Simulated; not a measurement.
# AlGa2H (singlet): one geometry, many settings at a displaced geometry (v1)

Aim: run AlGa2H (singlet) at one geometry under a spread of methods and options, and see what each costs and gives.

Computed with an electronic-structure code, Gaussian basis. Level: the settings change from run to run.

30 further runs of the same task are left out: 15 that didn't finish, 15 set aside as unsound or not needed. Runs told in other sessions of the task aren't counted.

## (1) The geometry

The geometry is a PBE0/def2-TZVP stationary point (not a proven minimum) with its atoms shifted at random (size 0.040 Å). No spin-orbit coupling is included. The filled d shell of Ga may be among the frozen orbitals whatever the setting's name suggests.

4 atoms, charge 0, spin multiplicity 1.

Atoms are counted from 1 here; the program's logs count them from 0.

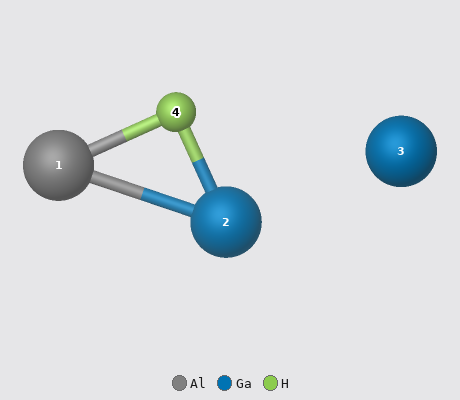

The structure; aluminium grey, gallium blue, hydrogen green; atoms are numbered from 1 in the order of the file.

Geometry (Å):

```xyz
4
charge 0, multiplicity 1
Al   -0.0189    0.5894    3.1607
Ga   -0.0198   -0.5217    0.7452
Ga    0.0282    0.2762   -1.9874
H    -0.0746    1.2014    1.3199
```

## (2) CCSD(T)/def2-SVP

Input file in.yaml:

```yaml
crystal:
  periodic: [false, false, false]
  atoms:
    - {symbol: Al, position_ang: [-0.018944, 0.589373, 3.160688]}
    - {symbol: Ga, position_ang: [-0.019777, -0.521667, 0.745219]}
    - {symbol: Ga, position_ang: [0.028187, 0.276223, -1.987428]}
    - {symbol: H, position_ang: [-0.074590, 1.201357, 1.319858]}
basis:
  gaussian: {orbitals: def2-SVP}
magnetization: {spin_polarized: false}
hamiltonian: {xc: {name: r2SCAN}}
correlation: {method: ccsd_t, electrons: outside_noble_gas}
accuracy: high
```

Started as:

```sh
$ dft run in.yaml --threads 1 --pin off --events-out ev --progress --plain --max-ram 2393MiB
```

Standard output, cut to the lines that bear on the results:

```text
Functional definition: r2SCAN
  name "r2SCAN"
  cite "Furness, Kaplan, Ning, Perdew & Sun, J. Phys. Chem. Lett. 11, 8208 (2020) doi:10.1021/acs.jpclett.0c02405"
  cite "Furness, Kaplan, Ning, Perdew & Sun, J. Phys. Chem. Lett. 11, 9248 (2020) doi:10.1021/acs.jpclett.0c03077"
  parent r2scan
[...]
1584 factors; integrals over basis functions are off by at most 6.5e-9 eV
[...]
mean field -111350.28767149 eV, -4092.0475959915 hartree, gradient 9.9e-8 eV, S^2 0.000000; 5 other end points of the search recorded, 0 dependent functions left out; unrestricted orbitals would lower it
unrestricted determinant -111250.05307819 eV, -4088.3640426290 hartree, S^2 1.0760
33 core orbitals not correlated: weight in the atoms' cores, before any rotation towards them, 0.999 or more for the frozen orbitals, at most 0.000 for the correlated occupied ones
reference -111248.70742109 eV, -4088.3145906428 hartree; 5, 5 occupied and 49, 49 virtual orbitals, 1584 factors
second order -4.31355032 eV of doubles, -0.27932929 eV of singles
cycle   1  -5.22777757 eV  change   -6.4e-1 eV  update   9.7e-2
[...]
cycle  49  -5.61567882 eV  change   5.8e-11 eV  update   1.0e-9
perturbative correction -0.22665912 eV, -0.0083295692 hartree
Total energy: -111254.54975903 eV, -4088.5292926020 hartree
```

Run time: 37 s. Hardware: 1 thread of Arm Neoverse V1, shared host; peak memory 0.46 GiB.

From the report: correlation -5.8423 eV; T1 0.028; largest double amplitude 0.09. The orbitals are Kohn-Sham ones, so correlation energy and T1 don't compare with those on Hartree-Fock orbitals.

## (3) CISD/cc-pVDZ

Changes to in.yaml since step 2:

```diff
@@ -8,6 +8,5 @@
 basis:
-  gaussian: {orbitals: def2-SVP}
-magnetization: {spin_polarized: false}
-hamiltonian: {xc: {name: r2SCAN}}
-correlation: {method: ccsd_t, electrons: outside_noble_gas}
+  gaussian: {orbitals: cc-pVDZ, fitting: {mean_field: def2-universal-jkfit}}
+correlation: {active_space: {ras: {orbitals: [5, 0, 39], electrons: 10, max_holes: 2, max_particles: 2}, fixed_orbitals: true}}
 accuracy: high
+output: {forces: true}
```

Same command.

Standard output, cut to the lines that bear on the results:

```text
Functional definition: HF
  name "HF"
  cite "Fock, Z. Phys. 61, 126 (1930) doi:10.1007/BF01340294"
  parent pbe
[...]
678 factors; integrals over basis functions are off by at most 3.7e-1 eV
[...]
mean field -111263.75522052 eV, -4088.8675870723 hartree, gradient 2.2e-8 eV, S^2 0.000000; 5 other end points of the search recorded, 0 dependent functions left out
reference -111263.75522052 eV, -4088.8675870723 hartree; 38, 38 occupied and 39, 39 virtual orbitals, 678 factors
state -111268.43501268 eV, -4089.0395662617 hartree
[...]
Total energy: -111268.43501268 eV, -4089.0395662617 hartree
Atom 0 at    -0.018944     0.589373     3.160688 Å, force    -0.007185     0.053011     0.057053 eV/Å
Atom 1 at    -0.019777    -0.521667     0.745219 Å, force     0.008787    -0.102193    -0.210231 eV/Å
Atom 2 at     0.028187     0.276223    -1.987428 Å, force    -0.004545    -0.037810     0.049680 eV/Å
Atom 3 at    -0.074590     1.201357     1.319858 Å, force     0.002944     0.086992     0.103498 eV/Å
Dipole moment:    -0.005257    -0.064415    -0.444713 e Å
```

Run time: 7.5 s. Hardware: 1 thread of Arm Neoverse V1, shared host.

From the report: 53,236 determinants.

## (4) CISD/aug-cc-pVDZ

Input file in.yaml:

```yaml
crystal:
  periodic: [false, false, false]
  atoms:
    - {symbol: Al, position_ang: [-0.018944, 0.589373, 3.160688]}
    - {symbol: Ga, position_ang: [-0.019777, -0.521667, 0.745219]}
    - {symbol: Ga, position_ang: [0.028187, 0.276223, -1.987428]}
    - {symbol: H, position_ang: [-0.074590, 1.201357, 1.319858]}
basis:
  gaussian: {orbitals: aug-cc-pVDZ}
correlation: {active_space: {ras: {orbitals: [5, 0, 70], electrons: 10, max_holes: 2, max_particles: 2}, fixed_orbitals: true}}
```

Launched as before.

Standard output:

```text
Functional definition: HF
  name "HF"
  cite "Fock, Z. Phys. 61, 126 (1930) doi:10.1007/BF01340294"
  parent pbe
  exchange = exact_x
  correlation = 0
1176 factors; integrals over basis functions are off by at most 4.1e-4 eV
mean field evaluation 1: about -111260.8375 eV, gradient 1.3e1 eV
mean field evaluation 2: about -111260.8399 eV, gradient 1.3e1 eV
mean field evaluation 4: about -111262.2816 eV, gradient 1.8e0 eV
mean field evaluation 8: about -111262.3560 eV, gradient 3.2e-1 eV
mean field evaluation 16: about -111263.8150 eV, gradient 4.0e-3 eV
mean field evaluation 32: about -111263.7675 eV, gradient 1.3e0 eV
mean field -111263.81434560 eV, -4088.8697598786 hartree, gradient 2.9e-6 eV, S^2 0.000000; 6 other end points of the search recorded, 0 dependent functions left out
reference -111263.81434560 eV, -4088.8697598786 hartree; 38, 38 occupied and 70, 70 virtual orbitals, 1176 factors
state -111268.59728622 eV, -4089.0455297044 hartree
Total energy: -111268.59728622 eV, -4089.0455297044 hartree
```

It took 18 s on 1 thread of Arm Neoverse V1, shared host; peak memory 0.4 GiB.

From the report: 171,501 determinants.

## (5) CCSD on UHF/cc-pVDZ

Changes to in.yaml since step 4:

```diff
@@ -8,3 +8,4 @@
 basis:
-  gaussian: {orbitals: aug-cc-pVDZ}
-correlation: {active_space: {ras: {orbitals: [5, 0, 70], electrons: 10, max_holes: 2, max_particles: 2}, fixed_orbitals: true}}
+  gaussian: {orbitals: cc-pVDZ}
+magnetization: {spin_polarized: true, initial_magnetization: 0}
+correlation: {method: ccsd, electrons: outside_noble_gas}
```

The command is unchanged.

Standard output, cut to the lines that bear on the results:

```text
Functional definition: HF
  name "HF"
  cite "Fock, Z. Phys. 61, 126 (1930) doi:10.1007/BF01340294"
  parent pbe
[...]
872 factors; integrals over basis functions are off by at most 1.1e-3 eV
[...]
mean field -111264.09715396 eV, -4088.8801528944 hartree, gradient 2.2e-6 eV, S^2 1.088304; 15 other end points of the search recorded, 0 dependent functions left out
determinant -111264.09715396 eV, -4088.8801528944 hartree, with singles and doubles -111269.06415643 eV, -4089.0626868683 hartree
determinant -111263.91046372 eV, -4088.8732921545 hartree, with singles and doubles -111268.93908367 eV, -4089.0580905292 hartree
determinant -111263.29727149 eV, -4088.8507577555 hartree, with singles and doubles -111268.16788155 eV, -4089.0297493741 hartree
determinant -111264.09715396 eV, -4088.8801528944 hartree, with singles and doubles -111269.08671346 eV, -4089.0635158238 hartree
determinant -111263.91046372 eV, -4088.8732921545 hartree, with singles and doubles -111268.94016035 eV, -4089.0581300963 hartree
determinant -111263.80800995 eV, -4088.8695270480 hartree, with singles and doubles -111269.01827500 eV, -4089.0610007570 hartree
determinant -111262.28706372 eV, -4088.8136333049 hartree, with singles and doubles -111268.21579519 eV, -4089.0315101679 hartree
33 core orbitals not correlated: weight in the atoms' cores, before any rotation towards them, 0.999 or more for the frozen orbitals, at most 0.001 for the correlated occupied ones
reference -111264.09715396 eV, -4088.8801528944 hartree; 5, 5 occupied and 39, 39 virtual orbitals, 872 factors
second order -3.65641924 eV of doubles, -0.00000000 eV of singles
cycle   1  -4.98955923 eV  change    2.7e-7 eV  update   4.0e-6
Total energy: -111269.08671319 eV, -4089.0635158140 hartree
```

Run time: 83 s. Hardware: 1 thread of Arm Neoverse V1, shared host.

From the report: ⟨S²⟩ of the determinant 1.088 (pure singlet: 0.00); correlation -4.9896 eV; T1 0.086; largest double amplitude 0.05. The determinant of CCSD (⟨S²⟩ 1.09) is far from a pure spin state, so its energy mixes those of several spin states; that is harmless only where they are near-degenerate.

## (6) The runs in one table

```tsv
level	correlated	functions	energy (eV)	time
CCSD(T)/def2-SVP (on r2SCAN orbitals)	outside noble gas	87	-111254.5498	37 s
CISD/cc-pVDZ	outside noble gas	77	-111268.4350	7.5 s
CISD/aug-cc-pVDZ	outside noble gas	108	-111268.5973	18 s
CCSD on UHF/cc-pVDZ	outside noble gas	77	-111269.0867	83 s
```

## (7) Results

```
quantity                      value
    runs                          4
quickest        CISD/cc-pVDZ, 7.5 s
 slowest  CCSD on UHF/cc-pVDZ, 83 s
```

What this shows: Total energies in different bases, with other cores or another treatment of relativity can't be set against each other. «valence» and «outside noble gas» are the program's key words; the logs give how many orbitals each freezes, and for Ga to Kr the 3d shell needn't follow the word's plain sense. CCSD on UHF/cc-pVDZ took 11 times as long as CISD/cc-pVDZ; the jobs differ in more than the method.
